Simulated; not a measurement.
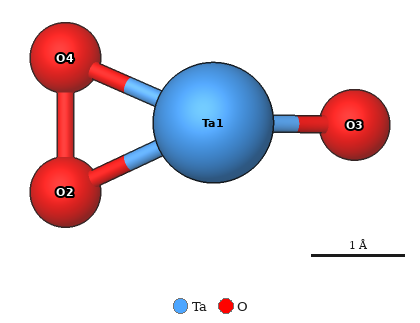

Fig. 1: The input geometry (ball-and-stick view, seen on its broad side; atoms are numbered from 1 in the order of the input). Sticks mark near contacts.

# Single-point calculation, with input and output: TaO₃ (charge −1)

System: TaO₃, charge −1, multiplicity 3.
Method: UKS r2SCAN0-D4/def2-TZVPD.

The geometry comes from this level: PBE0-D4/def2-TZVPD.

Input
```yaml
crystal:
  periodic: [false, false, false]
  atoms:
    - {symbol: Ta, position_ang: [0.420756, 0.153426, 0.636434]}
    - {symbol: O, position_ang: [-0.771757, -1.158345, -0.226176]}
    - {symbol: O, position_ang: [1.746684, 0.851060, -0.280221]}
    - {symbol: O, position_ang: [-1.395683, 0.153860, -0.130037]}
basis:
  gaussian: {orbitals: def2-TZVPD, initial_orbitals: start.molden}
total_charge: -1
magnetization: {spin_polarized: true, initial_magnetization: 2}
hamiltonian: {xc: {name: r2SCAN0}, dispersion: d4}
scf: {omitted_lower_state_checks: [starts]}
output: {orbitals: {seedname: orbitals}}
```

Run as:
```bash
dft run in.yaml --threads 4 --pin off --events-out ev --progress --plain --max-ram 3916MiB
```

What the program printed
```
Functional definition: r2SCAN0
  name "r2SCAN0"
  cite "Bursch, Neugebauer, Ehlert & Grimme, J. Chem. Phys. 156, 134105 (2022) doi:10.1063/5.0086040"
  cite "Furness, Kaplan, Ning, Perdew & Sun, J. Phys. Chem. Lett. 11, 8208 (2020) doi:10.1021/acs.jpclett.0c02405"
  cite "Furness, Kaplan, Ning, Perdew & Sun, J. Phys. Chem. Lett. 11, 9248 (2020) doi:10.1021/acs.jpclett.0c03077"
  parent r2scan
  parameter a = 0.25
  parameter k0 = 0.174
  parameter k1 = 0.065
  parameter a1 = 4.9479
  exchange = (1 - a)*r2scan_x(k0 = k0, k1 = k1, a1 = a1) + a*exact_x
  correlation = r2scan_c
these checks for a lower state are left out or cut short: starts
987 factors; their error is unknown
mean field evaluation 1: about -7691.2327 eV, gradient 4.0e0 eV
mean field evaluation 2: about -7691.2691 eV, gradient 5.9e-2 eV
mean field evaluation 4: about -7691.2958 eV, gradient 4.4e-4 eV
mean field evaluation 8: about -7691.2958 eV, gradient 1.7e-5 eV
mean field -7691.29575125 eV, -282.6499055110 hartree, gradient 8.4e-6 eV, S^2 2.012815; 0 other end points of the search recorded, 0 dependent functions left out
reference -7691.29577613 eV, -282.6499064254 hartree; 20, 18 occupied and 143, 145 virtual orbitals, 987 factors
Total energy: -7691.32061969 eV, -282.6508194093 hartree
Checks for a lower state left out: starts
```

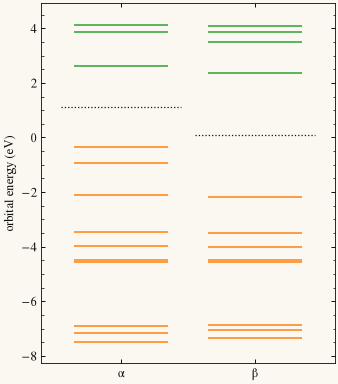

Fig. 2: Orbital energies near the frontier for α and β spins; the dotted line parts filled from empty levels, and levels within 0.02 eV of each other stand side by side. α: highest filled −0.37 eV, lowest empty 2.63 eV, 3.00 eV apart; β: highest filled −2.19 eV, lowest empty 2.35 eV, 4.54 eV apart.

Results in brief

```json
{"quantity": "outcome", "value": "converged"}
{"quantity": "total energy", "value": "−7691.3206 eV"}
{"quantity": "mean-field energy", "value": "−7691.2958 eV"}
{"quantity": "dispersion energy", "value": "−0.0248 eV"}
{"quantity": "⟨S²⟩", "value": "2.013"}
{"quantity": "SCF solution under orbital rotations", "value": "stable"}
{"quantity": "HOMO (either spin)", "value": "−0.37 eV"}
{"quantity": "LUMO (either spin)", "value": "2.35 eV"}
{"quantity": "hardware", "value": "4 threads of Arm Neoverse V1, 23 GiB of memory available, shared host"}
{"quantity": "wall time", "value": "15 s (CPU time 55 s)"}
{"quantity": "peak memory", "value": "0.63 GiB"}
```
